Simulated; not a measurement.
**MoCl₃F₃: a few dozen steps of dynamics**

Aim: follow MoCl₃F₃ for 50 steps with a Langevin thermostat (1500 K) and see how far bonds stretch and how energy moves between motion and potential.

Program: an electronic-structure code, Gaussian basis. Level of theory: revPBE/def2-SVP. These are calculated values, not measurements.

### Step 1. The geometry

The structure was relaxed beforehand with PBE0-D4 in a triple-zeta def2 set. Mo takes the def2 core potential; no spin-orbit term is included.

SMILES `[F][Mo]([F])([F])([Cl])([Cl])[Cl]`, 7 atoms, charge 0, spin multiplicity 1.

Atoms are counted from 1 here; the program's logs count them from 0.

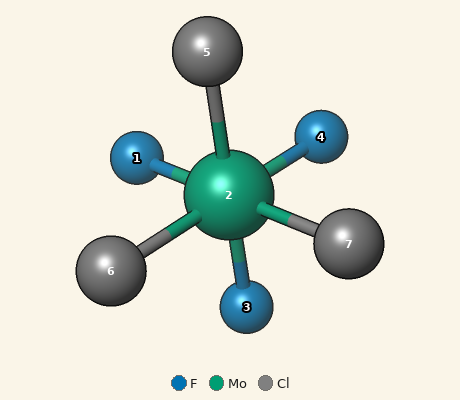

The structure; fluorine blue, molybdenum teal, chlorine grey; atoms are numbered from 1 in the order of the file.

### Step 2. Dynamics

Contents of in.yaml:

```yaml
crystal:
  periodic: [false, false, false]
  atoms:
    - {symbol: F, position_ang: [-1.383813, -0.041524, -1.252450]}
    - {symbol: Mo, position_ang: [-0.029407, -0.044198, -0.011235]}
    - {symbol: F, position_ang: [-1.302296, -0.470105, 1.243121]}
    - {symbol: F, position_ang: [0.133029, -1.846817, -0.326221]}
    - {symbol: Cl, position_ang: [1.463118, 0.370918, -1.646395]}
    - {symbol: Cl, position_ang: [-0.387508, 2.145584, 0.376659]}
    - {symbol: Cl, position_ang: [1.568078, -0.181959, 1.570823]}
basis:
  gaussian: {orbitals: def2-SVP}
hamiltonian: {xc: {name: revPBE}}
md: {timestep: 0.5 fs, n_steps: 50, ensemble: nvt_langevin, temperature: 1500, initial_velocities: maxwell_boltzmann, friction: 0.01, seed: 176}
```

On the command line:

```console
$ dft run in.yaml --threads 4 --pin off --events-out ev --progress --plain --max-ram 11315MiB
```

Output:

```text
Functional definition: revPBE
  name "revPBE"
  cite "Zhang & Yang, Phys. Rev. Lett. 80, 890 (1998) doi:10.1103/PhysRevLett.80.890"
  cite "Perdew, Burke & Ernzerhof, Phys. Rev. Lett. 77, 3865 (1996) doi:10.1103/PhysRevLett.77.3865"
  parameter kappa = 1.245
  parameter beta = 0.06672455060314922
  exchange = pbe_x(kappa = kappa, mu = beta*pi^2/3)
  correlation = pbe_c(beta = beta)
1332 factors; their error is unknown
mean field evaluation 1: about -47546.5068 eV, gradient 6.5e1 eV
mean field evaluation 2: about -47247.1869 eV, gradient 3.5e2 eV
mean field evaluation 4: about -47546.7919 eV, gradient 5.1e1 eV
mean field evaluation 8: about -47554.0952 eV, gradient 7.8e-1 eV
mean field evaluation 16: about -47554.0284 eV, gradient 1.1e-3 eV
mean field -47554.02844689 eV, -1747.5783121452 hartree, gradient 3.5e-5 eV, S^2 0.000000; 0 other end points of the search recorded, 0 dependent functions left out
the calculation of the forces begins
reference -47554.02853784 eV, -1747.5783154874 hartree; 46, 46 occupied and 81, 81 virtual orbitals, 1332 factors
md step     0: t =     0.00 fs  T =  1285.7 K  F+E_penalty+E_count = -47554.02844689 eV  E_kin = 1.163340 eV  (31 SCF iters)
these checks for a lower state are left out or cut short: starts, cluster_reference, orbital_swaps, neighbouring_geometries, increment
1332 factors; their error is unknown
mean field -47554.01636390 eV, -1747.5778681032 hartree, gradient 1.8e-5 eV, S^2 0.000000; 0 other end points of the search recorded, 0 dependent functions left out
the calculation of the forces begins
reference -47554.01645481 eV, -1747.5778714444 hartree; 46, 46 occupied and 81, 81 virtual orbitals, 1332 factors
md step     1: t =     0.50 fs  T =  1365.7 K  F+E_penalty+E_count = -47554.01636390 eV  E_kin = 1.235672 eV  (33 SCF iters)
these checks for a lower state are left out or cut short: starts, cluster_reference, orbital_swaps, neighbouring_geometries, increment
1332 factors; their error is unknown
mean field evaluation 32: about -47554.0029 eV, gradient 1.8e-5 eV
mean field -47554.00292378 eV, -1747.5773741882 hartree, gradient 1.7e-5 eV, S^2 0.000000; 0 other end points of the search recorded, 0 dependent functions left out
the calculation of the forces begins
reference -47554.00301468 eV, -1747.5773775284 hartree; 46, 46 occupied and 81, 81 virtual orbitals, 1332 factors
md step     2: t =     1.00 fs  T =  1447.9 K  F+E_penalty+E_count = -47554.00292378 eV  E_kin = 1.310093 eV  (33 SCF iters)
[... from here on, the SCF cycles and remarks between the steps are left out ...]
md step     3: t =     1.50 fs  T =  1459.4 K  F+E_penalty+E_count = -47553.98742606 eV  E_kin = 1.320465 eV  (33 SCF iters)
md step     4: t =     2.00 fs  T =  1385.8 K  F+E_penalty+E_count = -47553.97078786 eV  E_kin = 1.253930 eV  (34 SCF iters)
md step     5: t =     2.50 fs  T =  1359.9 K  F+E_penalty+E_count = -47553.95326356 eV  E_kin = 1.230500 eV  (33 SCF iters)
md step     6: t =     3.00 fs  T =  1408.4 K  F+E_penalty+E_count = -47553.93483095 eV  E_kin = 1.274360 eV  (33 SCF iters)
md step     7: t =     3.50 fs  T =  1402.8 K  F+E_penalty+E_count = -47553.91497281 eV  E_kin = 1.269278 eV  (33 SCF iters)
md step     8: t =     4.00 fs  T =  1369.2 K  F+E_penalty+E_count = -47553.89321710 eV  E_kin = 1.238855 eV  (33 SCF iters)
md step     9: t =     4.50 fs  T =  1312.3 K  F+E_penalty+E_count = -47553.87116530 eV  E_kin = 1.187355 eV  (33 SCF iters)
md step    10: t =     5.00 fs  T =  1383.2 K  F+E_penalty+E_count = -47553.84862116 eV  E_kin = 1.251534 eV  (33 SCF iters)
md step    11: t =     5.50 fs  T =  1270.3 K  F+E_penalty+E_count = -47553.82529271 eV  E_kin = 1.149412 eV  (33 SCF iters)
md step    12: t =     6.00 fs  T =  1184.6 K  F+E_penalty+E_count = -47553.80291315 eV  E_kin = 1.071841 eV  (33 SCF iters)
md step    13: t =     6.50 fs  T =  1090.1 K  F+E_penalty+E_count = -47553.78336819 eV  E_kin = 0.986363 eV  (33 SCF iters)
md step    14: t =     7.00 fs  T =  1105.6 K  F+E_penalty+E_count = -47553.76875066 eV  E_kin = 1.000359 eV  (33 SCF iters)
md step    15: t =     7.50 fs  T =  1152.2 K  F+E_penalty+E_count = -47553.75720881 eV  E_kin = 1.042508 eV  (33 SCF iters)
md step    16: t =     8.00 fs  T =  1091.2 K  F+E_penalty+E_count = -47553.74647793 eV  E_kin = 0.987335 eV  (33 SCF iters)
md step    17: t =     8.50 fs  T =  1096.3 K  F+E_penalty+E_count = -47553.73711150 eV  E_kin = 0.991918 eV  (33 SCF iters)
md step    18: t =     9.00 fs  T =  1192.8 K  F+E_penalty+E_count = -47553.72736042 eV  E_kin = 1.079304 eV  (34 SCF iters)
md step    19: t =     9.50 fs  T =  1165.5 K  F+E_penalty+E_count = -47553.71646977 eV  E_kin = 1.054548 eV  (33 SCF iters)
md step    20: t =    10.00 fs  T =  1076.9 K  F+E_penalty+E_count = -47553.70590350 eV  E_kin = 0.974388 eV  (33 SCF iters)
md step    21: t =    10.50 fs  T =  1047.9 K  F+E_penalty+E_count = -47553.69522661 eV  E_kin = 0.948183 eV  (33 SCF iters)
md step    22: t =    11.00 fs  T =   988.9 K  F+E_penalty+E_count = -47553.68511808 eV  E_kin = 0.894804 eV  (33 SCF iters)
md step    23: t =    11.50 fs  T =   917.2 K  F+E_penalty+E_count = -47553.67550750 eV  E_kin = 0.829882 eV  (33 SCF iters)
md step    24: t =    12.00 fs  T =   966.5 K  F+E_penalty+E_count = -47553.66425041 eV  E_kin = 0.874534 eV  (34 SCF iters)
md step    25: t =    12.50 fs  T =   922.9 K  F+E_penalty+E_count = -47553.65199655 eV  E_kin = 0.835046 eV  (35 SCF iters)
md step    26: t =    13.00 fs  T =   939.0 K  F+E_penalty+E_count = -47553.64057662 eV  E_kin = 0.849647 eV  (34 SCF iters)
md step    27: t =    13.50 fs  T =   868.6 K  F+E_penalty+E_count = -47553.63066843 eV  E_kin = 0.785959 eV  (35 SCF iters)
md step    28: t =    14.00 fs  T =   893.8 K  F+E_penalty+E_count = -47553.62123346 eV  E_kin = 0.808714 eV  (34 SCF iters)
md step    29: t =    14.50 fs  T =   848.0 K  F+E_penalty+E_count = -47553.61137001 eV  E_kin = 0.767327 eV  (34 SCF iters)
md step    30: t =    15.00 fs  T =   904.9 K  F+E_penalty+E_count = -47553.60111504 eV  E_kin = 0.818789 eV  (35 SCF iters)
md step    31: t =    15.50 fs  T =  1032.5 K  F+E_penalty+E_count = -47553.58995078 eV  E_kin = 0.934219 eV  (34 SCF iters)
md step    32: t =    16.00 fs  T =  1001.7 K  F+E_penalty+E_count = -47553.57876816 eV  E_kin = 0.906344 eV  (35 SCF iters)
md step    33: t =    16.50 fs  T =   959.2 K  F+E_penalty+E_count = -47553.56829096 eV  E_kin = 0.867929 eV  (35 SCF iters)
md step    34: t =    17.00 fs  T =  1113.7 K  F+E_penalty+E_count = -47553.55817887 eV  E_kin = 1.007682 eV  (35 SCF iters)
md step    35: t =    17.50 fs  T =  1177.8 K  F+E_penalty+E_count = -47553.54831552 eV  E_kin = 1.065690 eV  (34 SCF iters)
md step    36: t =    18.00 fs  T =  1150.4 K  F+E_penalty+E_count = -47553.53670374 eV  E_kin = 1.040898 eV  (34 SCF iters)
md step    37: t =    18.50 fs  T =  1234.8 K  F+E_penalty+E_count = -47553.52174974 eV  E_kin = 1.117244 eV  (35 SCF iters)
md step    38: t =    19.00 fs  T =  1198.8 K  F+E_penalty+E_count = -47553.50522330 eV  E_kin = 1.084653 eV  (36 SCF iters)
md step    39: t =    19.50 fs  T =  1213.8 K  F+E_penalty+E_count = -47553.48749924 eV  E_kin = 1.098259 eV  (34 SCF iters)
md step    40: t =    20.00 fs  T =  1290.6 K  F+E_penalty+E_count = -47553.46788706 eV  E_kin = 1.167804 eV  (34 SCF iters)
md step    41: t =    20.50 fs  T =  1274.4 K  F+E_penalty+E_count = -47553.44670840 eV  E_kin = 1.153080 eV  (35 SCF iters)
md step    42: t =    21.00 fs  T =  1231.7 K  F+E_penalty+E_count = -47553.42426924 eV  E_kin = 1.114435 eV  (36 SCF iters)
md step    43: t =    21.50 fs  T =  1189.9 K  F+E_penalty+E_count = -47553.40043947 eV  E_kin = 1.076684 eV  (35 SCF iters)
md step    44: t =    22.00 fs  T =  1200.0 K  F+E_penalty+E_count = -47553.37556245 eV  E_kin = 1.085754 eV  (36 SCF iters)
md step    45: t =    22.50 fs  T =  1155.1 K  F+E_penalty+E_count = -47553.35138067 eV  E_kin = 1.045159 eV  (35 SCF iters)
md step    46: t =    23.00 fs  T =  1215.2 K  F+E_penalty+E_count = -47553.32790758 eV  E_kin = 1.099507 eV  (37 SCF iters)
md step    47: t =    23.50 fs  T =  1207.1 K  F+E_penalty+E_count = -47553.30395316 eV  E_kin = 1.092202 eV  (37 SCF iters)
md step    48: t =    24.00 fs  T =  1175.6 K  F+E_penalty+E_count = -47553.27961769 eV  E_kin = 1.063700 eV  (37 SCF iters)
md step    49: t =    24.50 fs  T =  1080.0 K  F+E_penalty+E_count = -47553.25512892 eV  E_kin = 0.977246 eV  (37 SCF iters)
these checks for a lower state are left out or cut short: starts, cluster_reference, orbital_swaps, neighbouring_geometries, increment
1332 factors; their error is unknown
mean field evaluation 416: about -47553.2294 eV, gradient 1.8e-5 eV
mean field -47553.22935159 eV, -1747.5489459345 hartree, gradient 1.8e-5 eV, S^2 0.000000; 0 other end points of the search recorded, 0 dependent functions left out
the calculation of the forces begins
reference -47553.22944313 eV, -1747.5489492986 hartree; 46, 46 occupied and 81, 81 virtual orbitals, 1332 factors
1332 factors; their error is unknown
mean field evaluation 448: about -47553.1474 eV, gradient 1.5e0 eV
mean field -47553.22935159 eV, -1747.5489459345 hartree, gradient 1.7e-5 eV, S^2 0.000000; 2 other end points of the search recorded, 0 dependent functions left out
the calculation of the forces begins
reference -47553.22944313 eV, -1747.5489492986 hartree; 46, 46 occupied and 81, 81 virtual orbitals, 1332 factors
md step    50: t =    25.00 fs  T =  1180.3 K  F+E_penalty+E_count = -47553.22935159 eV  E_kin = 1.067974 eV  (58 SCF iters)
Total energy: -47553.22944313 eV, -1747.5489492986 hartree
Atom 0 at    -1.495571     0.074359    -1.266003 Å, force     1.073661    -0.796319     0.474902 eV/Å
Atom 1 at    -0.003370    -0.176471    -0.075828 Å, force    -2.171381     1.103515     1.537167 eV/Å
Atom 2 at    -1.329688    -0.317112     1.442156 Å, force     1.208687    -1.364982    -1.759996 eV/Å
Atom 3 at     0.127461    -1.979904    -0.512965 Å, force    -0.126910     0.040666     0.175348 eV/Å
Atom 4 at     1.570906     0.582398    -1.576477 Å, force    -0.255372    -0.419924    -0.082281 eV/Å
Atom 5 at    -0.469145     1.928426     0.499585 Å, force    -0.068715     2.249579    -0.271942 eV/Å
Atom 6 at     1.556211    -0.064308     1.616648 Å, force     0.340030    -0.812536    -0.073198 eV/Å
Dipole moment:     0.394530     0.058984    -0.119388 e Å
```

Wall time 1.8 min (4 threads of Arm Neoverse V1, shared host).

### Step 3. Frames and traces

Every 4 steps, with energies from the start:

| time (fs) | T (K) | potential (meV) | Mo2–F3 (Å) |
| --- | --- | --- | --- |
| 0.0 | 1286 | 0.0 | 1.837 |
| 2.0 | 1386 | 57.7 | 1.821 |
| 4.0 | 1369 | 135.2 | 1.814 |
| 6.0 | 1185 | 225.5 | 1.809 |
| 8.0 | 1091 | 282.0 | 1.812 |
| 10.0 | 1077 | 322.5 | 1.822 |
| 12.0 | 967 | 364.2 | 1.836 |
| 14.0 | 894 | 407.2 | 1.856 |
| 16.0 | 1002 | 449.7 | 1.882 |
| 18.0 | 1150 | 491.7 | 1.911 |
| 20.0 | 1291 | 560.6 | 1.944 |
| 22.0 | 1200 | 652.9 | 1.977 |
| 24.0 | 1176 | 748.8 | 2.007 |

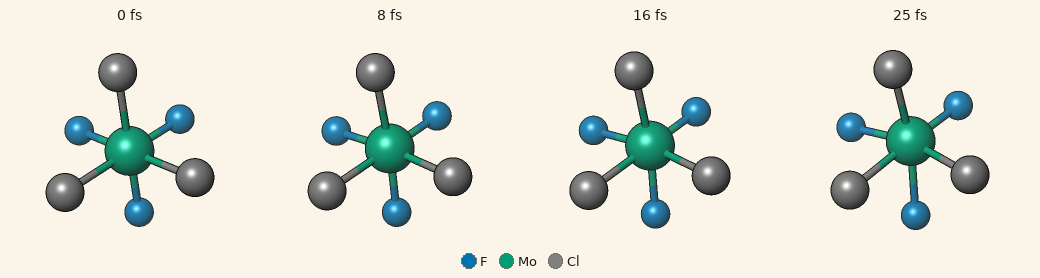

Four frames; sticks are those of the first frame.

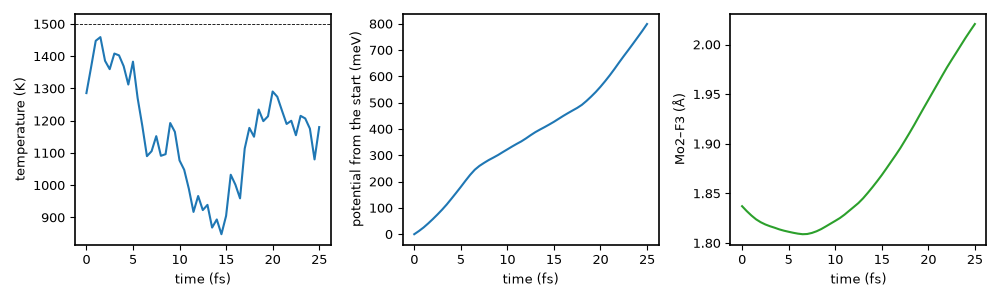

Temperature (the set value dashed), potential energy and the bond that swings most.

Positions (Å) and forces (eV/Å) at 25.0 fs:

```xyz
7

F    -1.496    0.074   -1.266    1.074   -0.796    0.475
Mo   -0.003   -0.176   -0.076   -2.171    1.104    1.537
F    -1.330   -0.317    1.442    1.209   -1.365   -1.760
F     0.127   -1.980   -0.513   -0.127    0.041    0.175
Cl    1.571    0.582   -1.576   -0.255   -0.420   -0.082
Cl   -0.469    1.928    0.500   -0.069    2.250   -0.272
Cl    1.556   -0.064    1.617    0.340   -0.813   -0.073
```

### Step 4. Results

| quantity | value |
| --- | --- |
| length | 50 steps of 0.5 fs |
| temperature, first and last frame | 1286, 1180 K |
| temperature, second half | mean 1102 K, from 848 to 1291 K |
| swing of the potential | 799 meV |
| range of Mo2–F3 | 1.809 to 2.021 Å |

**Reading.** The temperature starts at 1286 K and ranges from 848 to 1459 K; in so small a system it swings widely. The first value differs from the one set because the log counts other degrees of freedom than the draw of velocities did. Mo2–F3 swings most, by 0.21 Å; no bond breaks. A run of 25 fs gives no averages.
